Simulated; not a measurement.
# Mg: a two-dimensional strain map

Aim: for Mg, strain the cell in the xy plane and along z independently.

Program: an electronic-structure code. Level of theory: DFT LDA, scalar-relativistic, plane waves, PAW. These are calculated values, not measurements.

## Step 1: Starting point

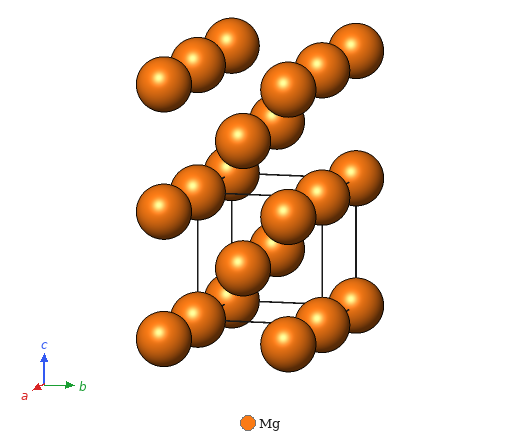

The starting structure, seen slightly off an axis (magnesium orange). 2×1×2 cells are drawn. Atoms on the faces are drawn again on the opposite ones. The cell drawn here is the conventional one.

Coordinates:

```cif
data_structure
_symmetry_space_group_name_H-M 'P 1'
_symmetry_Int_Tables_number 1
_cell_length_a 3.0705
_cell_length_b 3.0705
_cell_length_c 3.0705
_cell_angle_alpha 109.471
_cell_angle_beta 109.471
_cell_angle_gamma 109.471
_cell_volume 22.29
loop_
_atom_site_label
_atom_site_type_symbol
_atom_site_fract_x
_atom_site_fract_y
_atom_site_fract_z
_atom_site_occupancy
Mg1 Mg 0.00000 0.00000 0.00000 1
```

The structure comes from the Materials Project (structure only).

## Step 2: Quick check of gap, pressure and forces

Input file input.yaml:

```yaml
crystal:
  lattice:
    - [-1.7727644967, 1.7727644967, 1.7727644967]
    - [1.7727644967, -1.7727644967, 1.7727644967]
    - [1.7727644967, 1.7727644967, -1.7727644967]
  atoms:
    - { symbol: Mg, position: [0.0, 0.0, 0.0] }
basis:
  ecutwfc: 420
kpoints:
  mp_grid: { grid: [8, 8, 8] }
hamiltonian:
  xc: lda
scf:
  occupations: { method: gaussian, width: 0.1 }
output:
  forces: true
  stress: true
  eigenvalues: true
```

Standard output, shortened:

```text
[...]
SCF converged after 6 iterations
Free energy (F): -1901.564288 eV
[...]
E sigma→0 (E₀):  -1901.563047 eV
Entropy (-TS):   -0.002481 eV (-2.481 meV/atom)
Fermi energy:    5.605973 eV
[...]
--- Forces (eV/Å), atoms counted from 1 ---
  atom   1  Mg     0.00000000     0.00000000     0.00000000
[...]
--- Stress (GPa, compression-positive) ---
       -1.333501      -0.000000       0.000000
        0.000000      -1.333501       0.000000
        0.000000       0.000000      -1.333501
  P = ⅓ Tr σ = -1.3335 GPa (-13.335 kbar)
--- Band table (eV; the first three rows and the last of 29) ---
  k-point 0: bands = ["-69.6329", "-37.0396", "-37.0396", "-37.0396", "-1.3407", "18.8256", "18.8256", "18.8256", "20.9293"]
[...]
```

It took 0.57 s on 1 thread of an Arm CPU, shared host; peak memory 0.24 GiB.

The cell is taken as given, not relaxed at this level.

## Step 3: Zero of the scan

Edit input.yaml of step 2 so:

```diff
@@ -10,3 +10,3 @@
 kpoints:
-  mp_grid: { grid: [8, 8, 8] }
+  mp_grid: { grid: [18, 18, 18] }
 hamiltonian:
@@ -14,3 +14,3 @@
 scf:
-  occupations: { method: gaussian, width: 0.1 }
+  occupations: { method: gaussian, width: 0.15 }
 output:
```

Standard output, shortened:

```text
Warning: RAYON_NUM_THREADS=1 ignored (pool sized by the plan → 1); use --threads N
[...]
Pseudopotentials: kind: paw
Pseudopotential: Mg, paw, valence charge 10, recommended cutoff 420 eV (normal), Mg.paw
Functional definition: SPW92
[...]
Crystal: 1 atoms, lattice volume = 22.285 Å³
Basis set: ecut = 420 eV, 429 PW (Γ)
Bands: 9, of which v1, the nominal top of the filled ones, is band 5 counted from 1 (4 counted from 0)
Symmetry: 48 space group operations
Space group: Im-3m (ITA 229), of the structure as read, at distance tolerance 2.8e-5 Å
k-points: 195 of 5832
[...]
SCF iter   1: F=—  HF=-1901.577388 eV  |F-HF|=—  |Δ(HF+E_count)|=         —  Δρ=6.30e-3  dr2=2.97e-3  ethr=1.77e-3  ⟨swp⟩=5.3  Hψ=12137  notcnv=0
[...]
SCF iter   6: F=-1901.573689 eV  HF=-1901.573689 eV  |F-HF|=1.02e-11  |Δ(HF+E_count)|=  5.66e-11  Δρ=2.10e-7  dr2=8.81e-12  ethr=2.75e-12  ⟨swp⟩=1.3  Hψ=5392  notcnv=0
[...]
SCF converged after 6 iterations
Free energy (F): -1901.573689 eV
[...]
E sigma→0 (E₀):  -1901.571684 eV
Entropy (-TS):   -0.004009 eV (-4.009 meV/atom)
Fermi energy:    5.732804 eV
[...]
--- Forces (eV/Å), atoms counted from 1 ---
  atom   1  Mg     0.00000000     0.00000000     0.00000000
[...]
--- Stress (GPa, compression-positive) ---
       -1.163613       0.000000      -0.000000
        0.000000      -1.163613      -0.000000
        0.000000       0.000000      -1.163613
  P = ⅓ Tr σ = -1.1636 GPa (-11.636 kbar)
--- Band table (eV; the first three rows and the last of 195) ---
  k-point 0: bands = ["-69.6242", "-37.0313", "-37.0313", "-37.0313", "-1.3404", "18.8257", "18.8257", "18.8257", "20.9303"]
[...]
```

It took 2.4 s on 1 thread of an Arm CPU, shared host; peak memory 0.28 GiB.

Reference values: F = -1901.5737 eV; pressure -1.16 GPa; largest force 0.000 eV/Å; gap on the mesh none (metal).

## Step 4: Setting up a two-dimensional strain map

The cell is strained by p along both x and y and by q along z, with fractional coordinates fixed.

## Step 5: p = -0.050, q = -0.050

Input file input.yaml:

```yaml
crystal:
  lattice:
    - [-1.6841262719, 1.6841262719, 1.6841262719]
    - [1.6841262719, -1.6841262719, 1.6841262719]
    - [1.6841262719, 1.6841262719, -1.6841262719]
  atoms:
    - { symbol: Mg, position: [0.0, 0.0, 0.0] }
basis:
  ecutwfc: 420
kpoints:
  mp_grid: { grid: [18, 18, 18] }
hamiltonian:
  xc: lda
scf:
  occupations: { method: gaussian, width: 0.15 }
output:
  forces: true
  stress: true
  eigenvalues: true
```

Standard output, shortened:

```text
Warning: RAYON_NUM_THREADS=1 ignored (pool sized by the plan → 1); use --threads N
[...]
Pseudopotentials: kind: paw
Pseudopotential: Mg, paw, valence charge 10, recommended cutoff 420 eV (normal), Mg.paw
Functional definition: SPW92
[...]
Crystal: 1 atoms, lattice volume = 19.107 Å³
Basis set: ecut = 420 eV, 369 PW (Γ)
Bands: 9, of which v1, the nominal top of the filled ones, is band 5 counted from 1 (4 counted from 0)
Symmetry: 48 space group operations
Space group: Im-3m (ITA 229), of the structure as read, at distance tolerance 2.7e-5 Å
k-points: 195 of 5832
[...]
SCF iter   1: F=—  HF=-1901.538329 eV  |F-HF|=—  |Δ(HF+E_count)|=         —  Δρ=6.97e-3  dr2=2.95e-3  ethr=1.77e-3  ⟨swp⟩=5.2  Hψ=12103  notcnv=0
[...]
SCF iter   6: F=-1901.533961 eV  HF=-1901.533961 eV  |F-HF|=1.34e-11  |Δ(HF+E_count)|=  4.23e-11  Δρ=3.29e-7  dr2=6.51e-12  ethr=1.00e-12  ⟨swp⟩=1.4  Hψ=5838  notcnv=0
[...]
SCF converged after 6 iterations
Free energy (F): -1901.533961 eV
[...]
E sigma→0 (E₀):  -1901.531887 eV
Entropy (-TS):   -0.004148 eV (-4.148 meV/atom)
Fermi energy:    7.114273 eV
[...]
--- Forces (eV/Å), atoms counted from 1 ---
  atom   1  Mg     0.00000000     0.00000000    -0.00000000
[...]
--- Stress (GPa, compression-positive) ---
        6.058072       0.000000       0.000000
        0.000000       6.058072      -0.000000
        0.000000      -0.000000       6.058072
  P = ⅓ Tr σ = 6.0581 GPa (60.581 kbar)
--- Band table (eV; the first three rows and the last of 195) ---
  k-point 0: bands = ["-68.0541", "-35.4459", "-35.4459", "-35.4459", "-0.6592", "21.2672", "21.2672", "21.2672", "23.5779"]
[...]
```

Wall time 1.9 s (1 thread of an Arm CPU, shared host); peak memory 0.27 GiB.

## Step 6: p = -0.050, q = 0.000

Input file input.yaml:

```yaml
crystal:
  lattice:
    - [-1.6841262719, 1.6841262719, 1.7727644967]
    - [1.6841262719, -1.6841262719, 1.7727644967]
    - [1.6841262719, 1.6841262719, -1.7727644967]
  atoms:
    - { symbol: Mg, position: [0.0, 0.0, 0.0] }
basis:
  ecutwfc: 420
kpoints:
  mp_grid: { grid: [18, 18, 18] }
hamiltonian:
  xc: lda
scf:
  occupations: { method: gaussian, width: 0.15 }
output:
  forces: true
  stress: true
  eigenvalues: true
```

Standard output, shortened:

```text
Warning: RAYON_NUM_THREADS=1 ignored (pool sized by the plan → 1); use --threads N
[...]
Pseudopotentials: kind: paw
Pseudopotential: Mg, paw, valence charge 10, recommended cutoff 420 eV (normal), Mg.paw
Functional definition: SPW92
[...]
Crystal: 1 atoms, lattice volume = 20.112 Å³
Basis set: ecut = 420 eV, 385 PW (Γ)
Bands: 9, of which v1, the nominal top of the filled ones, is band 5 counted from 1 (4 counted from 0)
Symmetry: 16 space group operations
Space group: I4/mmm (ITA 139), of the structure as read, at distance tolerance 2.7e-5 Å
k-points: 480 of 5832
[...]
SCF iter   1: F=—  HF=-1901.567541 eV  |F-HF|=—  |Δ(HF+E_count)|=         —  Δρ=6.89e-3  dr2=3.07e-3  ethr=1.77e-3  ⟨swp⟩=5.1  Hψ=29843  notcnv=0
[...]
SCF iter   6: F=-1901.563409 eV  HF=-1901.563409 eV  |F-HF|=9.32e-12  |Δ(HF+E_count)|=  1.93e-10  Δρ=2.20e-7  dr2=1.07e-11  ethr=5.47e-12  ⟨swp⟩=1.1  Hψ=13131  notcnv=0
[...]
SCF converged after 6 iterations
Free energy (F): -1901.563409 eV
[...]
E sigma→0 (E₀):  -1901.561519 eV
Entropy (-TS):   -0.003779 eV (-3.779 meV/atom)
Fermi energy:    6.629273 eV
[...]
--- Forces (eV/Å), atoms counted from 1 ---
  atom   1  Mg     0.00000000     0.00000000    -0.00000000
[...]
--- Stress (GPa, compression-positive) ---
        3.067783       0.000000      -0.000000
        0.000000       3.067783       0.000000
        0.000000       0.000000       3.329189
  P = ⅓ Tr σ = 3.1549 GPa (31.549 kbar)
--- Band table (eV; the first three rows and the last of 480) ---
  k-point 0: bands = ["-68.5947", "-35.9950", "-35.9915", "-35.9915", "-0.9019", "20.0998", "20.0998", "21.1657", "22.0730"]
[...]
```

Wall time 4.8 s (1 thread of an Arm CPU, shared host); peak memory 0.34 GiB.

## Step 7: At p = -0.050, q = 0.050

Input file input.yaml:

```yaml
crystal:
  lattice:
    - [-1.6841262719, 1.6841262719, 1.8614027215]
    - [1.6841262719, -1.6841262719, 1.8614027215]
    - [1.6841262719, 1.6841262719, -1.8614027215]
  atoms:
    - { symbol: Mg, position: [0.0, 0.0, 0.0] }
basis:
  ecutwfc: 420
kpoints:
  mp_grid: { grid: [18, 18, 18] }
hamiltonian:
  xc: lda
scf:
  occupations: { method: gaussian, width: 0.15 }
output:
  forces: true
  stress: true
  eigenvalues: true
```

Standard output, shortened:

```text
[...]
SCF converged after 6 iterations
Free energy (F): -1901.577088 eV
[...]
E sigma→0 (E₀):  -1901.574900 eV
Entropy (-TS):   -0.004377 eV (-4.377 meV/atom)
Fermi energy:    6.190475 eV
[...]
--- Forces (eV/Å), atoms counted from 1 ---
  atom   1  Mg     0.00000000     0.00000000     0.00000000
[...]
--- Stress (GPa, compression-positive) ---
        0.838146      -0.000000      -0.000000
       -0.000000       0.838146      -0.000000
        0.000000       0.000000       1.132937
  P = ⅓ Tr σ = 0.9364 GPa (9.364 kbar)
--- Band table (eV; the first three rows and the last of 480) ---
  k-point 0: bands = ["-69.0886", "-36.4955", "-36.4893", "-36.4893", "-1.1185", "19.1092", "19.1092", "20.7611", "21.0762"]
[...]
```

It took 6.6 s on 1 thread of an Arm CPU, shared host; peak memory 0.35 GiB.

## Step 8: At p = 0.000, q = -0.050

Input file input.yaml:

```yaml
crystal:
  lattice:
    - [-1.7727644967, 1.7727644967, 1.6841262719]
    - [1.7727644967, -1.7727644967, 1.6841262719]
    - [1.7727644967, 1.7727644967, -1.6841262719]
  atoms:
    - { symbol: Mg, position: [0.0, 0.0, 0.0] }
basis:
  ecutwfc: 420
kpoints:
  mp_grid: { grid: [18, 18, 18] }
hamiltonian:
  xc: lda
scf:
  occupations: { method: gaussian, width: 0.15 }
output:
  forces: true
  stress: true
  eigenvalues: true
```

Standard output, shortened:

```text
Warning: RAYON_NUM_THREADS=1 ignored (pool sized by the plan → 1); use --threads N
[...]
Pseudopotentials: kind: paw
Pseudopotential: Mg, paw, valence charge 10, recommended cutoff 420 eV (normal), Mg.paw
Functional definition: SPW92
[...]
Crystal: 1 atoms, lattice volume = 21.171 Å³
Basis set: ecut = 420 eV, 413 PW (Γ)
Bands: 9, of which v1, the nominal top of the filled ones, is band 5 counted from 1 (4 counted from 0)
Symmetry: 16 space group operations
Space group: I4/mmm (ITA 139), of the structure as read, at distance tolerance 2.8e-5 Å
k-points: 480 of 5832
[...]
SCF iter   1: F=—  HF=-1901.578745 eV  |F-HF|=—  |Δ(HF+E_count)|=         —  Δρ=6.59e-3  dr2=3.03e-3  ethr=1.77e-3  ⟨swp⟩=5.2  Hψ=29909  notcnv=0
[...]
SCF iter   6: F=-1901.574827 eV  HF=-1901.574827 eV  |F-HF|=2.36e-11  |Δ(HF+E_count)|=  3.17e-10  Δρ=3.28e-7  dr2=2.55e-11  ethr=1.47e-11  ⟨swp⟩=2.0  Hψ=11221  notcnv=0
[...]
SCF converged after 6 iterations
Free energy (F): -1901.574827 eV
[...]
E sigma→0 (E₀):  -1901.572359 eV
Entropy (-TS):   -0.004936 eV (-4.936 meV/atom)
Fermi energy:    6.159366 eV
[...]
--- Forces (eV/Å), atoms counted from 1 ---
  atom   1  Mg     0.00000000     0.00000000     0.00000000
[...]
--- Stress (GPa, compression-positive) ---
        0.693774       0.000000       0.000000
        0.000000       0.693774       0.000000
        0.000000       0.000000       1.001607
  P = ⅓ Tr σ = 0.7964 GPa (7.964 kbar)
--- Band table (eV; the first three rows and the last of 480) ---
  k-point 0: bands = ["-69.1178", "-36.5221", "-36.5221", "-36.5181", "-1.1287", "18.9219", "20.0004", "20.0004", "21.1940"]
[...]
```

Run time: 5.3 s. Hardware: 1 thread of an Arm CPU, shared host; peak memory 0.34 GiB.

## Step 9: Point p = 0.000, q = 0.050

Input file input.yaml:

```yaml
crystal:
  lattice:
    - [-1.7727644967, 1.7727644967, 1.8614027215]
    - [1.7727644967, -1.7727644967, 1.8614027215]
    - [1.7727644967, 1.7727644967, -1.8614027215]
  atoms:
    - { symbol: Mg, position: [0.0, 0.0, 0.0] }
basis:
  ecutwfc: 420
kpoints:
  mp_grid: { grid: [18, 18, 18] }
hamiltonian:
  xc: lda
scf:
  occupations: { method: gaussian, width: 0.15 }
output:
  forces: true
  stress: true
  eigenvalues: true
```

Standard output, shortened:

```text
[...]
SCF converged after 6 iterations
Free energy (F): -1901.560758 eV
[...]
E sigma→0 (E₀):  -1901.558339 eV
Entropy (-TS):   -0.004838 eV (-4.838 meV/atom)
Fermi energy:    5.331541 eV
[...]
--- Forces (eV/Å), atoms counted from 1 ---
  atom   1  Mg     0.00000000     0.00000000     0.00000000
[...]
--- Stress (GPa, compression-positive) ---
       -2.755038      -0.000000       0.000000
       -0.000000      -2.755038       0.000000
       -0.000000      -0.000000      -2.473337
  P = ⅓ Tr σ = -2.6611 GPa (-26.611 kbar)
--- Band table (eV; the first three rows and the last of 480) ---
  k-point 0: bands = ["-70.0888", "-37.5011", "-37.4981", "-37.4981", "-1.5297", "17.8271", "17.8271", "18.7417", "19.6062"]
[...]
```

Run time: 7.6 s. Hardware: 1 thread of an Arm CPU, shared host; peak memory 0.36 GiB.

## Step 10: At p = 0.050, q = -0.050

Input file input.yaml:

```yaml
crystal:
  lattice:
    - [-1.8614027215, 1.8614027215, 1.6841262719]
    - [1.8614027215, -1.8614027215, 1.6841262719]
    - [1.8614027215, 1.8614027215, -1.6841262719]
  atoms:
    - { symbol: Mg, position: [0.0, 0.0, 0.0] }
basis:
  ecutwfc: 420
kpoints:
  mp_grid: { grid: [18, 18, 18] }
hamiltonian:
  xc: lda
scf:
  occupations: { method: gaussian, width: 0.15 }
output:
  forces: true
  stress: true
  eigenvalues: true
```

Standard output, shortened:

```text
[...]
SCF converged after 6 iterations
Free energy (F): -1901.560813 eV
[...]
E sigma→0 (E₀):  -1901.558228 eV
Entropy (-TS):   -0.005171 eV (-5.171 meV/atom)
Fermi energy:    5.334583 eV
[...]
--- Forces (eV/Å), atoms counted from 1 ---
  atom   1  Mg     0.00000000     0.00000000     0.00000000
[...]
--- Stress (GPa, compression-positive) ---
       -2.485227       0.000000      -0.000000
        0.000000      -2.485227      -0.000000
       -0.000000      -0.000000      -2.476310
  P = ⅓ Tr σ = -2.4823 GPa (-24.823 kbar)
--- Band table (eV; the first three rows and the last of 480) ---
  k-point 0: bands = ["-70.0603", "-37.4731", "-37.4731", "-37.4651", "-1.5211", "16.9115", "18.9254", "18.9254", "19.0470"]
[...]
```

It took 7.5 s on 1 thread of an Arm CPU, shared host; peak memory 0.36 GiB.

## Step 11: Point p = 0.050, q = 0.000

Input file input.yaml:

```yaml
crystal:
  lattice:
    - [-1.8614027215, 1.8614027215, 1.7727644967]
    - [1.8614027215, -1.8614027215, 1.7727644967]
    - [1.8614027215, 1.8614027215, -1.7727644967]
  atoms:
    - { symbol: Mg, position: [0.0, 0.0, 0.0] }
basis:
  ecutwfc: 420
kpoints:
  mp_grid: { grid: [18, 18, 18] }
hamiltonian:
  xc: lda
scf:
  occupations: { method: gaussian, width: 0.15 }
output:
  forces: true
  stress: true
  eigenvalues: true
```

Standard output, shortened:

```text
[...]
SCF converged after 6 iterations
Free energy (F): -1901.536201 eV
[...]
E sigma→0 (E₀):  -1901.533504 eV
Entropy (-TS):   -0.005394 eV (-5.394 meV/atom)
Fermi energy:    4.937199 eV
[...]
--- Forces (eV/Å), atoms counted from 1 ---
  atom   1  Mg     0.00000000    -0.00000000    -0.00000000
[...]
--- Stress (GPa, compression-positive) ---
       -3.836044      -0.000000      -0.000000
       -0.000000      -3.836044       0.000000
       -0.000000       0.000000      -3.804721
  P = ⅓ Tr σ = -3.8256 GPa (-38.256 kbar)
--- Band table (eV; the first three rows and the last of 480) ---
  k-point 0: bands = ["-70.5369", "-37.9511", "-37.9511", "-37.9475", "-1.7070", "16.8197", "17.7450", "17.7450", "18.5996"]
[...]
```

Run time: 5.7 s. Hardware: 1 thread of an Arm CPU, shared host; peak memory 0.36 GiB.

## Step 12: At p = 0.050, q = 0.050

Input file input.yaml:

```yaml
crystal:
  lattice:
    - [-1.8614027215, 1.8614027215, 1.8614027215]
    - [1.8614027215, -1.8614027215, 1.8614027215]
    - [1.8614027215, 1.8614027215, -1.8614027215]
  atoms:
    - { symbol: Mg, position: [0.0, 0.0, 0.0] }
basis:
  ecutwfc: 420
kpoints:
  mp_grid: { grid: [18, 18, 18] }
hamiltonian:
  xc: lda
scf:
  occupations: { method: gaussian, width: 0.15 }
output:
  forces: true
  stress: true
  eigenvalues: true
```

Standard output, shortened:

```text
[...]
SCF converged after 6 iterations
Free energy (F): -1901.502792 eV
[...]
E sigma→0 (E₀):  -1901.500450 eV
Entropy (-TS):   -0.004683 eV (-4.683 meV/atom)
Fermi energy:    4.586576 eV
[...]
--- Forces (eV/Å), atoms counted from 1 ---
  atom   1  Mg     0.00000000     0.00000000     0.00000000
[...]
--- Stress (GPa, compression-positive) ---
       -4.791640      -0.000000      -0.000000
        0.000000      -4.791640       0.000000
       -0.000000      -0.000000      -4.791640
  P = ⅓ Tr σ = -4.7916 GPa (-47.916 kbar)
--- Band table (eV; the first three rows and the last of 195) ---
  k-point 0: bands = ["-70.9724", "-38.3876", "-38.3876", "-38.3876", "-1.8731", "16.7401", "16.7401", "16.7401", "17.9201"]
[...]
```

Run time: 2.5 s. Hardware: 1 thread of an Arm CPU, shared host; peak memory 0.29 GiB.

## Step 13: Point p = -0.050, q = -0.025

Input file input.yaml:

```yaml
crystal:
  lattice:
    - [-1.6841262719, 1.6841262719, 1.7284453843]
    - [1.6841262719, -1.6841262719, 1.7284453843]
    - [1.6841262719, 1.6841262719, -1.7284453843]
  atoms:
    - { symbol: Mg, position: [0.0, 0.0, 0.0] }
basis:
  ecutwfc: 420
kpoints:
  mp_grid: { grid: [18, 18, 18] }
hamiltonian:
  xc: lda
scf:
  occupations: { method: gaussian, width: 0.15 }
output:
  forces: true
  stress: true
  eigenvalues: true
```

Standard output, shortened:

```text
Warning: RAYON_NUM_THREADS=1 ignored (pool sized by the plan → 1); use --threads N
[...]
Pseudopotentials: kind: paw
Pseudopotential: Mg, paw, valence charge 10, recommended cutoff 420 eV (normal), Mg.paw
Functional definition: SPW92
[...]
Crystal: 1 atoms, lattice volume = 19.609 Å³
Basis set: ecut = 420 eV, 377 PW (Γ)
Bands: 9, of which v1, the nominal top of the filled ones, is band 5 counted from 1 (4 counted from 0)
Symmetry: 16 space group operations
Space group: I4/mmm (ITA 139), of the structure as read, at distance tolerance 2.7e-5 Å
k-points: 480 of 5832
[...]
SCF iter   1: F=—  HF=-1901.555118 eV  |F-HF|=—  |Δ(HF+E_count)|=         —  Δρ=6.79e-3  dr2=2.89e-3  ethr=1.77e-3  ⟨swp⟩=5.1  Hψ=29827  notcnv=0
[...]
SCF iter   6: F=-1901.550840 eV  HF=-1901.550840 eV  |F-HF|=1.32e-11  |Δ(HF+E_count)|=  2.05e-11  Δρ=3.33e-7  dr2=7.52e-12  ethr=1.00e-12  ⟨swp⟩=1.1  Hψ=11293  notcnv=0
[...]
SCF converged after 6 iterations
Free energy (F): -1901.550840 eV
[...]
E sigma→0 (E₀):  -1901.548954 eV
Entropy (-TS):   -0.003772 eV (-3.772 meV/atom)
Fermi energy:    6.866560 eV
[...]
--- Forces (eV/Å), atoms counted from 1 ---
  atom   1  Mg     0.00000000     0.00000000     0.00000000
[...]
--- Stress (GPa, compression-positive) ---
        4.423311       0.000000       0.000000
        0.000000       4.423311       0.000000
       -0.000000      -0.000000       4.703399
  P = ⅓ Tr σ = 4.5167 GPa (45.167 kbar)
--- Band table (eV; the first three rows and the last of 480) ---
  k-point 0: bands = ["-68.3303", "-35.7266", "-35.7249", "-35.7249", "-0.7841", "20.6592", "20.6592", "21.2147", "22.7989"]
[...]
```

It took 4.6 s on 1 thread of an Arm CPU, shared host; peak memory 0.34 GiB.

## Step 14: p = -0.050, q = 0.025

Input file input.yaml:

```yaml
crystal:
  lattice:
    - [-1.6841262719, 1.6841262719, 1.8170836091]
    - [1.6841262719, -1.6841262719, 1.8170836091]
    - [1.6841262719, 1.6841262719, -1.8170836091]
  atoms:
    - { symbol: Mg, position: [0.0, 0.0, 0.0] }
basis:
  ecutwfc: 420
kpoints:
  mp_grid: { grid: [18, 18, 18] }
hamiltonian:
  xc: lda
scf:
  occupations: { method: gaussian, width: 0.15 }
output:
  forces: true
  stress: true
  eigenvalues: true
```

Standard output, shortened:

```text
[...]
SCF converged after 6 iterations
Free energy (F): -1901.572003 eV
[...]
E sigma→0 (E₀):  -1901.570013 eV
Entropy (-TS):   -0.003981 eV (-3.981 meV/atom)
Fermi energy:    6.401451 eV
[...]
--- Forces (eV/Å), atoms counted from 1 ---
  atom   1  Mg     0.00000000     0.00000000    -0.00000000
[...]
--- Stress (GPa, compression-positive) ---
        1.875025       0.000000      -0.000000
        0.000000       1.875025      -0.000000
       -0.000000      -0.000000       2.164900
  P = ⅓ Tr σ = 1.9716 GPa (19.716 kbar)
--- Band table (eV; the first three rows and the last of 480) ---
  k-point 0: bands = ["-68.8471", "-36.2510", "-36.2459", "-36.2459", "-1.0132", "19.5847", "19.5847", "21.1197", "21.3952"]
[...]
```

It took 4.7 s on 1 thread of an Arm CPU, shared host; peak memory 0.34 GiB.

## Step 15: Point p = -0.025, q = -0.050

Input file input.yaml:

```yaml
crystal:
  lattice:
    - [-1.7284453843, 1.7284453843, 1.6841262719]
    - [1.7284453843, -1.7284453843, 1.6841262719]
    - [1.7284453843, 1.7284453843, -1.6841262719]
  atoms:
    - { symbol: Mg, position: [0.0, 0.0, 0.0] }
basis:
  ecutwfc: 420
kpoints:
  mp_grid: { grid: [18, 18, 18] }
hamiltonian:
  xc: lda
scf:
  occupations: { method: gaussian, width: 0.15 }
output:
  forces: true
  stress: true
  eigenvalues: true
```

Standard output, shortened:

```text
[...]
SCF converged after 6 iterations
Free energy (F): -1901.562846 eV
[...]
E sigma→0 (E₀):  -1901.560792 eV
Entropy (-TS):   -0.004107 eV (-4.107 meV/atom)
Fermi energy:    6.622534 eV
[...]
--- Forces (eV/Å), atoms counted from 1 ---
  atom   1  Mg     0.00000000    -0.00000000    -0.00000000
[...]
--- Stress (GPa, compression-positive) ---
        3.101235      -0.000000      -0.000000
       -0.000000       3.101235       0.000000
       -0.000000      -0.000000       3.186337
  P = ⅓ Tr σ = 3.1296 GPa (31.296 kbar)
--- Band table (eV; the first three rows and the last of 480) ---
  k-point 0: bands = ["-68.6020", "-36.0006", "-36.0006", "-35.9987", "-0.9047", "20.0487", "20.6074", "20.6074", "22.3429"]
[...]
```

It took 5 s on 1 thread of an Arm CPU, shared host; peak memory 0.34 GiB.

(Part 1 of 2 ends here.)
